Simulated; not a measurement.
# SiGeS (triplet): correlated methods under varied settings at a displaced geometry (v1)

What do other methods and options give for SiGeS (triplet) at this geometry, and how long do they take?

Computed with an electronic-structure code, Gaussian basis. Level: the settings change from run to run.

26 further runs of the same task are left out: 2 for a known fault of the program, 12 that didn't finish, 12 set aside as unsound or not needed.

### 1 What is computed

The geometry is a PBE0/def2-TZVP stationary point (not a proven minimum) with its atoms shifted at random (size 0.040 Å). No spin-orbit coupling is included. The filled d shell of Ge may be among the frozen orbitals whatever the setting's name suggests; the logs give the count.

3 atoms, charge 0, spin multiplicity 3.

Atoms are counted from 1 here; the program's logs count them from 0.

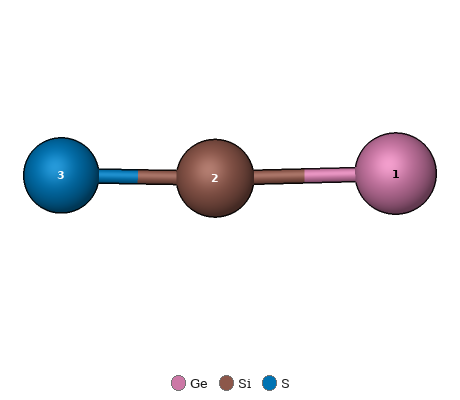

The structure; germanium pink, silicon brown, sulfur blue; atoms are numbered from 1 in the order of the file.

### 2 HF/6-31G

Contents of in.yaml:

```yaml
crystal:
  periodic: [false, false, false]
  atoms:
    - {symbol: Ge, position_ang: [-0.015433, -0.009008, 2.208573]}
    - {symbol: Si, position_ang: [-0.016266, -0.025151, -0.115480]}
    - {symbol: S, position_ang: [0.031698, 0.034159, -2.093093]}
basis:
  gaussian: {orbitals: 6-31G}
magnetization: {spin_polarized: true, initial_magnetization: 2}
hamiltonian: {xc: hf}
output: {orbitals: {seedname: orbitals}}
```

Launch:

```console
$ dft run in.yaml --threads 1 --pin off --events-out ev --progress --plain --max-ram 2393MiB
```

What it wrote:

```text
Functional definition: HF
  name "HF"
  cite "Fock, Z. Phys. 61, 126 (1930) doi:10.1007/BF01340294"
  parent pbe
  exchange = exact_x
  correlation = 0
530 factors; integrals over basis functions are off by at most 1.4e-4 eV
mean field evaluation 1: about -75139.0954 eV, gradient 1.3e1 eV
mean field evaluation 2: about -75139.1010 eV, gradient 1.3e1 eV
mean field evaluation 4: about -75140.8512 eV, gradient 1.6e0 eV
mean field evaluation 8: about -75140.9232 eV, gradient 1.0e-1 eV
mean field evaluation 16: about -75135.4198 eV, gradient 1.1e1 eV
mean field evaluation 32: about -75136.7144 eV, gradient 5.5e0 eV
mean field evaluation 64: about -75139.6522 eV, gradient 3.9e0 eV
mean field evaluation 96: about -75138.4340 eV, gradient 1.4e0 eV
mean field -75140.92451772 eV, -2761.3780436783 hartree, gradient 2.4e-5 eV, S^2 2.032612; 1 other end points of the search recorded, 0 dependent functions left out
reference -75140.92451772 eV, -2761.3780436783 hartree; 32, 30 occupied and 23, 25 virtual orbitals, 530 factors
Total energy: -75140.92451772 eV, -2761.3780436783 hartree
```

Wall time 4.4 s (1 thread of Arm Neoverse N1, shared host).

From the report: ⟨S²⟩ of the determinant 2.033 (pure triplet: 2.00).

### 3 HF/def2-SVP

Edit in.yaml of step 2 so:

```diff
@@ -7,4 +7,4 @@
 basis:
-  gaussian: {orbitals: 6-31G}
-magnetization: {spin_polarized: true, initial_magnetization: 2}
+  gaussian: {orbitals: def2-SVP, fitting: {mean_field: def2-universal-jkfit}}
+magnetization: {spin_polarized: false, initial_magnetization: 2}
 hamiltonian: {xc: hf}
```

The command is unchanged.

What it wrote:

```text
Functional definition: HF
  name "HF"
  cite "Fock, Z. Phys. 61, 126 (1930) doi:10.1007/BF01340294"
  parent pbe
  exchange = exact_x
  correlation = 0
522 factors; integrals over basis functions are off by at most 3.2e-2 eV
mean field evaluation 1: about -75137.8337 eV, gradient 1.7e1 eV
mean field evaluation 2: about -75138.1057 eV, gradient 1.7e1 eV
mean field evaluation 4: about -75139.5771 eV, gradient 7.1e-1 eV
mean field evaluation 8: about -75097.2563 eV, gradient 7.8e1 eV
mean field evaluation 16: about -75136.8245 eV, gradient 4.7e-1 eV
mean field evaluation 32: about -75133.5930 eV, gradient 3.6e0 eV
mean field -75139.58080109 eV, -2761.3286630030 hartree, gradient 2.1e-5 eV, S^2 2.000000; 5 other end points of the search recorded, 0 dependent functions left out
reference -75139.58080109 eV, -2761.3286630030 hartree; 32, 30 occupied and 36, 38 virtual orbitals, 522 factors
Total energy: -75139.58080109 eV, -2761.3286630030 hartree
```

It took 8 s on 1 thread of Arm Neoverse N1, shared host.

### 4 BCCD(T) on UHF/def2-SVP

Contents of in.yaml:

```yaml
crystal:
  periodic: [false, false, false]
  atoms:
    - {symbol: Ge, position_ang: [-0.015433, -0.009008, 2.208573]}
    - {symbol: Si, position_ang: [-0.016266, -0.025151, -0.115480]}
    - {symbol: S, position_ang: [0.031698, 0.034159, -2.093093]}
basis:
  gaussian: {orbitals: def2-SVP}
magnetization: {spin_polarized: true, initial_magnetization: 2}
correlation: {method: bccd_t, electrons: outside_noble_gas}
```

Same command.

What it wrote:

```text
Functional definition: HF
  name "HF"
  cite "Fock, Z. Phys. 61, 126 (1930) doi:10.1007/BF01340294"
  parent pbe
  exchange = exact_x
  correlation = 0
637 factors; integrals over basis functions are off by at most 9.9e-4 eV
mean field evaluation 1: about -75137.8732 eV, gradient 1.3e1 eV
mean field evaluation 2: about -75137.8862 eV, gradient 1.3e1 eV
mean field evaluation 4: about -75139.6203 eV, gradient 2.0e0 eV
mean field evaluation 8: about -75139.7012 eV, gradient 1.8e-1 eV
mean field evaluation 16: about -75138.9260 eV, gradient 9.6e0 eV
mean field evaluation 32: about -75137.1114 eV, gradient 3.4e-3 eV
mean field evaluation 64: about -75135.1248 eV, gradient 1.3e1 eV
mean field evaluation 96: about -75135.7281 eV, gradient 5.9e0 eV
mean field evaluation 128: about -75137.0544 eV, gradient 5.1e-1 eV
mean field evaluation 160: about -75136.0004 eV, gradient 2.5e0 eV
mean field evaluation 192: about -75137.0061 eV, gradient 5.7e-1 eV
mean field evaluation 224: about -75136.9864 eV, gradient 3.6e-1 eV
mean field evaluation 256: about -75136.9685 eV, gradient 2.2e0 eV
mean field evaluation 288: about -75136.1689 eV, gradient 1.5e-3 eV
mean field evaluation 320: about -75137.0228 eV, gradient 5.4e-1 eV
mean field evaluation 352: about -75137.0571 eV, gradient 3.8e-1 eV
mean field evaluation 384: about -75138.7169 eV, gradient 8.5e0 eV
mean field evaluation 416: about -75135.2900 eV, gradient 7.6e0 eV
mean field -75139.70275022 eV, -2761.3331445509 hartree, gradient 2.1e-6 eV, S^2 2.030900; 10 other end points of the search recorded, 0 dependent functions left out
determinant -75139.70275022 eV, -2761.3331445509 hartree, with singles and doubles -75147.65997496 eV, -2761.6255671663 hartree
determinant -75137.19674392 eV, -2761.2410505180 hartree, with singles and doubles -75144.79035868 eV, -2761.5201107130 hartree
determinant -75137.14811022 eV, -2761.2392632624 hartree, with singles and doubles -75144.71487768 eV, -2761.5173368376 hartree
determinant -75137.11142608 eV, -2761.2379151449 hartree, with singles and doubles -75144.83947171 eV, -2761.5219155838 hartree
determinant -75137.10808355 eV, -2761.2377923094 hartree, with singles and doubles -75144.84050453 eV, -2761.5219535390 hartree
determinant -75137.07032231 eV, -2761.2364046094 hartree, with singles and doubles -75144.92431120 eV, -2761.5250333774 hartree
determinant -75137.06808261 eV, -2761.2363223019 hartree, with singles and doubles -75144.84450544 eV, -2761.5221005700 hartree
24 core orbitals not correlated: weight in the atoms' cores, before any rotation towards them, 1.000 or more for the frozen orbitals, at most 0.000 for the correlated occupied ones
reference -75139.70275022 eV, -2761.3331445509 hartree; 8, 6 occupied and 36, 38 virtual orbitals, 637 factors
second order -7.10931906 eV of doubles, -0.00000000 eV of singles
cycle   1  -7.91410506 eV  change    4.3e-2 eV  update   2.6e-2
cycle   2  -7.91872519 eV  change   -4.6e-3 eV  update   8.4e-3
cycle   3  -7.92082027 eV  change   -2.1e-3 eV  update   3.1e-3
cycle   4  -7.91846928 eV  change    2.4e-3 eV  update   1.3e-3
cycle   5  -7.91855807 eV  change   -8.9e-5 eV  update   7.9e-4
cycle   6  -7.91904661 eV  change   -4.9e-4 eV  update   3.9e-4
cycle   7  -7.91894009 eV  change    1.1e-4 eV  update   1.8e-4
cycle   8  -7.91891933 eV  change    2.1e-5 eV  update   8.9e-5
cycle   9  -7.91890008 eV  change    1.9e-5 eV  update   4.7e-5
cycle  10  -7.91889349 eV  change    6.6e-6 eV  update   2.4e-5
cycle  11  -7.91890395 eV  change   -1.0e-5 eV  update   9.5e-6
perturbative correction -0.48744917 eV, -0.0179134266 hartree
Total energy: -75148.10910334 eV, -2761.6420723299 hartree
```

It took 49 s on 1 thread of Arm Neoverse N1, shared host.

From the report: ⟨S²⟩ of the determinant 2.031 (pure triplet: 2.00); correlation -8.4064 eV; largest double amplitude 0.06.

### 5 CASSCF(8,5)/STO-3G

Contents of in.yaml:

```yaml
crystal:
  periodic: [false, false, false]
  atoms:
    - {symbol: Ge, position_ang: [-0.015433, -0.009008, 2.208573]}
    - {symbol: Si, position_ang: [-0.016266, -0.025151, -0.115480]}
    - {symbol: S, position_ang: [0.031698, 0.034159, -2.093093]}
basis:
  gaussian: {orbitals: STO-3G}
magnetization: {spin_polarized: false, initial_magnetization: 2}
correlation: {active_space: {window: {electrons: 8, orbitals: 5}}}
scf: {lower_state_search: off}
```

The command is unchanged.

What it wrote:

```text
Functional definition: HF
  name "HF"
  cite "Fock, Z. Phys. 61, 126 (1930) doi:10.1007/BF01340294"
  parent pbe
  exchange = exact_x
  correlation = 0
these checks for a lower state are left out or cut short: stability, starts, cluster_reference, orbital_swaps, neighbouring_geometries, increment
361 factors; integrals over basis functions are off by at most 1.2e-5 eV
mean field evaluation 1: about -74294.9217 eV, gradient 2.5e1 eV
mean field evaluation 2: about -74294.9347 eV, gradient 2.5e1 eV
mean field evaluation 4: about -74298.0482 eV, gradient 2.9e0 eV
mean field evaluation 8: about -74298.1965 eV, gradient 1.0e-3 eV
mean field -74298.19574369 eV, -2730.4083324547 hartree, gradient 2.7e-6 eV, S^2 2.000000; 0 other end points of the search recorded, 0 dependent functions left out
reference -74298.19574369 eV, -2730.4083324547 hartree; 32, 30 occupied and 4, 6 virtual orbitals, 361 factors
state -74298.20454748 eV, -2730.4086559881 hartree
Total energy: -74298.20454748 eV, -2730.4086559881 hartree
Checks for a lower state left out: stability, starts, cluster_reference, orbital_swaps, neighbouring_geometries, increment
```

Run time: 0.72 s. Hardware: 1 thread of Arm Neoverse N1, shared host.

From the report: 25 determinants; active occupations 2.00, 2.00, 2.00, 1.00, 1.00.

### 6 CISD/6-31G

Contents of in.yaml:

```yaml
crystal:
  periodic: [false, false, false]
  atoms:
    - {symbol: Ge, position_ang: [-0.015433, -0.009008, 2.208573]}
    - {symbol: Si, position_ang: [-0.016266, -0.025151, -0.115480]}
    - {symbol: S, position_ang: [0.031698, 0.034159, -2.093093]}
basis:
  gaussian: {orbitals: 6-31G}
magnetization: {spin_polarized: false, initial_magnetization: 2}
correlation: {active_space: {ras: {orbitals: [6, 2, 23], electrons: 14, max_holes: 2, max_particles: 2}, fixed_orbitals: true}}
output: {forces: true}
```

Launched as before.

What it wrote:

```text
Functional definition: HF
  name "HF"
  cite "Fock, Z. Phys. 61, 126 (1930) doi:10.1007/BF01340294"
  parent pbe
  exchange = exact_x
  correlation = 0
530 factors; integrals over basis functions are off by at most 1.4e-4 eV
mean field evaluation 1: about -75138.9946 eV, gradient 1.8e1 eV
mean field evaluation 2: about -75138.9997 eV, gradient 1.8e1 eV
mean field evaluation 4: about -75140.7736 eV, gradient 2.3e0 eV
mean field evaluation 8: about -75140.8507 eV, gradient 1.8e-1 eV
mean field evaluation 16: about -75138.4298 eV, gradient 9.2e-2 eV
mean field evaluation 32: about -75138.4063 eV, gradient 7.0e0 eV
mean field evaluation 64: about -75140.6518 eV, gradient 1.5e0 eV
mean field -75140.85135304 eV, -2761.3753549260 hartree, gradient 2.1e-6 eV, S^2 2.000000; 10 other end points of the search recorded, 0 dependent functions left out
reference -75140.85135304 eV, -2761.3753549260 hartree; 32, 30 occupied and 23, 25 virtual orbitals, 530 factors
state -75144.78358666 eV, -2761.5198618461 hartree
the calculation of the forces begins
Total energy: -75144.78358666 eV, -2761.5198618461 hartree
Atom 0 at    -0.015433    -0.009008     2.208573 Å, force     0.000615     0.008573     1.193688 eV/Å
Atom 1 at    -0.016266    -0.025151    -0.115480 Å, force    -0.044348    -0.062709     0.600396 eV/Å
Atom 2 at     0.031698     0.034159    -2.093093 Å, force     0.043733     0.054136    -1.794084 eV/Å
Dipole moment:    -0.010414    -0.012940     0.419646 e Å
```

Run time: 25 s. Hardware: 1 thread of Arm Neoverse N1, shared host.

From the report: 84,438 determinants.

### 7 CCSD on ROHF/STO-3G

Contents of in.yaml:

```yaml
crystal:
  periodic: [false, false, false]
  atoms:
    - {symbol: Ge, position_ang: [-0.015433, -0.009008, 2.208573]}
    - {symbol: Si, position_ang: [-0.016266, -0.025151, -0.115480]}
    - {symbol: S, position_ang: [0.031698, 0.034159, -2.093093]}
basis:
  gaussian: {orbitals: STO-3G}
magnetization: {spin_polarized: false, initial_magnetization: 2}
correlation: {method: ccsd, electrons: valence, diis_vectors: 1}
accuracy: high
```

The command is unchanged.

What it wrote:

```text
Functional definition: HF
  name "HF"
  cite "Fock, Z. Phys. 61, 126 (1930) doi:10.1007/BF01340294"
  parent pbe
  exchange = exact_x
  correlation = 0
544 factors; integrals over basis functions are off by at most 9.0e-9 eV
mean field evaluation 1: about -74294.9024 eV, gradient 2.5e1 eV
mean field evaluation 2: about -74294.9310 eV, gradient 2.5e1 eV
mean field evaluation 4: about -74298.0495 eV, gradient 2.9e0 eV
mean field evaluation 8: about -74298.1979 eV, gradient 7.5e-2 eV
mean field evaluation 16: about -74298.1958 eV, gradient 1.1e-8 eV
mean field evaluation 32: about -74297.0442 eV, gradient 2.3e0 eV
mean field evaluation 64: about -74295.9393 eV, gradient 3.3e-4 eV
mean field evaluation 96: about -74294.7010 eV, gradient 3.7e-1 eV
mean field evaluation 128: about -74294.6078 eV, gradient 2.8e-2 eV
mean field evaluation 160: about -74294.3676 eV, gradient 1.4e-2 eV
mean field evaluation 192: about -74295.9157 eV, gradient 6.7e-4 eV
mean field -74298.19581044 eV, -2730.4083349079 hartree, gradient 1.1e-8 eV, S^2 2.000000; 5 other end points of the search recorded, 0 dependent functions left out
mean field evaluation 224: about -74287.2570 eV, gradient 1.7e1 eV
mean field evaluation 256: about -74297.9529 eV, gradient 3.8e0 eV
determinant -74298.19581044 eV, -2730.4083349079 hartree, with singles and doubles -74301.64759579 eV, -2730.5351856796 hartree
determinant -74295.93929192 eV, -2730.3254093818 hartree, with singles and doubles -74299.04616340 eV, -2730.4395848026 hartree
determinant -74295.91567941 eV, -2730.3245416380 hartree, with singles and doubles -74299.02176298 eV, -2730.4386881039 hartree
determinant -74294.73119873 eV, -2730.2810127757 hartree, with singles and doubles -74298.40583550 eV, -2730.4160531865 hartree
19 core orbitals not correlated: weight in the atoms' cores, before any rotation towards them, 0.999 or more for the frozen orbitals, at most 0.000 for the correlated occupied ones
reference -74298.19581044 eV, -2730.4083349079 hartree; 13, 11 occupied and 4, 6 virtual orbitals, 544 factors
second order -3.13609246 eV of doubles, -0.02179953 eV of singles
cycle   1  -3.44948670 eV  change    2.3e-3 eV  update   4.7e-3
cycle   2  -3.45244757 eV  change   -3.0e-3 eV  update   3.8e-3
cycle   3  -3.45213340 eV  change    3.1e-4 eV  update   2.9e-3
cycle   4  -3.45318153 eV  change   -1.0e-3 eV  update   2.3e-3
cycle   5  -3.45352649 eV  change   -3.4e-4 eV  update   1.9e-3
cycle   6  -3.45411672 eV  change   -5.9e-4 eV  update   1.5e-3
cycle   7  -3.45456488 eV  change   -4.5e-4 eV  update   1.2e-3
cycle   8  -3.45497186 eV  change   -4.1e-4 eV  update   1.0e-3
cycle   9  -3.45528862 eV  change   -3.2e-4 eV  update   8.1e-4
cycle  10  -3.45556585 eV  change   -2.8e-4 eV  update   6.6e-4
cycle  11  -3.45580753 eV  change   -2.4e-4 eV  update   5.3e-4
cycle  12  -3.45599136 eV  change   -1.8e-4 eV  update   4.3e-4
cycle  13  -3.45614242 eV  change   -1.5e-4 eV  update   3.5e-4
cycle  14  -3.45626869 eV  change   -1.3e-4 eV  update   2.8e-4
cycle  15  -3.45637743 eV  change   -1.1e-4 eV  update   2.3e-4
cycle  16  -3.45645746 eV  change   -8.0e-5 eV  update   1.9e-4
cycle  17  -3.45652461 eV  change   -6.7e-5 eV  update   1.5e-4
cycle  18  -3.45658052 eV  change   -5.6e-5 eV  update   1.2e-4
cycle  19  -3.45662747 eV  change   -4.7e-5 eV  update   1.0e-4
cycle  20  -3.45666192 eV  change   -3.4e-5 eV  update   8.2e-5
cycle  21  -3.45669123 eV  change   -2.9e-5 eV  update   6.6e-5
cycle  22  -3.45671578 eV  change   -2.5e-5 eV  update   5.4e-5
cycle  23  -3.45673586 eV  change   -2.0e-5 eV  update   4.4e-5
cycle  24  -3.45675089 eV  change   -1.5e-5 eV  update   3.5e-5
cycle  25  -3.45676370 eV  change   -1.3e-5 eV  update   2.9e-5
cycle  26  -3.45677421 eV  change   -1.1e-5 eV  update   2.3e-5
cycle  27  -3.45678284 eV  change   -8.6e-6 eV  update   1.9e-5
cycle  28  -3.45678913 eV  change   -6.3e-6 eV  update   1.5e-5
cycle  29  -3.45679485 eV  change   -5.7e-6 eV  update   1.2e-5
cycle  30  -3.45679944 eV  change   -4.6e-6 eV  update   1.0e-5
cycle  31  -3.45680325 eV  change   -3.8e-6 eV  update   8.3e-6
cycle  32  -3.45680599 eV  change   -2.7e-6 eV  update   6.7e-6
cycle  33  -3.45680850 eV  change   -2.5e-6 eV  update   5.4e-6
cycle  34  -3.45681043 eV  change   -1.9e-6 eV  update   4.4e-6
cycle  35  -3.45681216 eV  change   -1.7e-6 eV  update   3.6e-6
cycle  36  -3.45681334 eV  change   -1.2e-6 eV  update   2.9e-6
cycle  37  -3.45681440 eV  change   -1.1e-6 eV  update   2.4e-6
cycle  38  -3.45681524 eV  change   -8.4e-7 eV  update   1.9e-6
cycle  39  -3.45681598 eV  change   -7.4e-7 eV  update   1.6e-6
cycle  40  -3.45681645 eV  change   -4.8e-7 eV  update   1.3e-6
cycle  41  -3.45681688 eV  change   -4.2e-7 eV  update   1.0e-6
cycle  42  -3.45681733 eV  change   -4.5e-7 eV  update   8.4e-7
cycle  43  -3.45681756 eV  change   -2.3e-7 eV  update   6.9e-7
cycle  44  -3.45681784 eV  change   -2.8e-7 eV  update   5.5e-7
cycle  45  -3.45681805 eV  change   -2.1e-7 eV  update   4.5e-7
cycle  46  -3.45681822 eV  change   -1.7e-7 eV  update   3.7e-7
cycle  47  -3.45681831 eV  change   -8.9e-8 eV  update   3.0e-7
cycle  48  -3.45681854 eV  change   -2.3e-7 eV  update   2.4e-7
cycle  49  -3.45681857 eV  change   -3.6e-8 eV  update   2.1e-7
cycle  50  -3.45681864 eV  change   -6.9e-8 eV  update   1.6e-7
cycle  51  -3.45681863 eV  change    1.6e-8 eV  update   1.3e-7
cycle  52  -3.45681871 eV  change   -7.9e-8 eV  update   1.0e-7
cycle  53  -3.45681874 eV  change   -3.2e-8 eV  update   9.2e-8
cycle  54  -3.45681875 eV  change   -7.3e-9 eV  update   6.7e-8
cycle  55  -3.45681748 eV  change    1.3e-6 eV  update   2.4e-7
cycle  56  -3.45681773 eV  change   -2.5e-7 eV  update   1.5e-7
cycle  57  -3.45681759 eV  change    1.4e-7 eV  update   6.3e-8
cycle  58  -3.45681763 eV  change   -4.5e-8 eV  update   4.8e-8
cycle  59  -3.45681758 eV  change    4.9e-8 eV  update   3.0e-8
cycle  60  -3.45681760 eV  change   -1.6e-8 eV  update   2.4e-8
cycle  61  -3.45681759 eV  change    6.5e-9 eV  update   1.7e-8
cycle  62  -3.45681760 eV  change   -4.0e-9 eV  update   1.3e-8
cycle  63  -3.45681760 eV  change   6.9e-10 eV  update   1.1e-8
cycle  64  -3.45681760 eV  change   -1.7e-9 eV  update   8.2e-9
cycle  65  -3.45681760 eV  change   -1.3e-9 eV  update   6.3e-9
cycle  66  -3.45681760 eV  change   -1.3e-9 eV  update   5.0e-9
cycle  67  -3.45681760 eV  change  -9.0e-10 eV  update   4.1e-9
cycle  68  -3.45681760 eV  change  -8.9e-10 eV  update   3.2e-9
cycle  69  -3.45681760 eV  change  -9.2e-10 eV  update   2.5e-9
cycle  70  -3.45681760 eV  change  -6.4e-10 eV  update   2.0e-9
cycle  71  -3.45681761 eV  change  -4.8e-10 eV  update   1.7e-9
cycle  72  -3.45681761 eV  change  -4.5e-10 eV  update   1.3e-9
WARN: the results are in doubt because among natural orbitals full CI differs from the method by -0.328 eV
Total energy: -74301.65262805 eV, -2730.5353706118 hartree
In doubt: among natural orbitals full CI differs from the method by -0.328 eV
```

Wall time 13 s (1 thread of Arm Neoverse N1, shared host).

From the report: correlation -3.4568 eV; T1 0.037; largest double amplitude 0.10. The program marks this result as in doubt; its last lines say why.

(Part 1 of 2 ends here.)
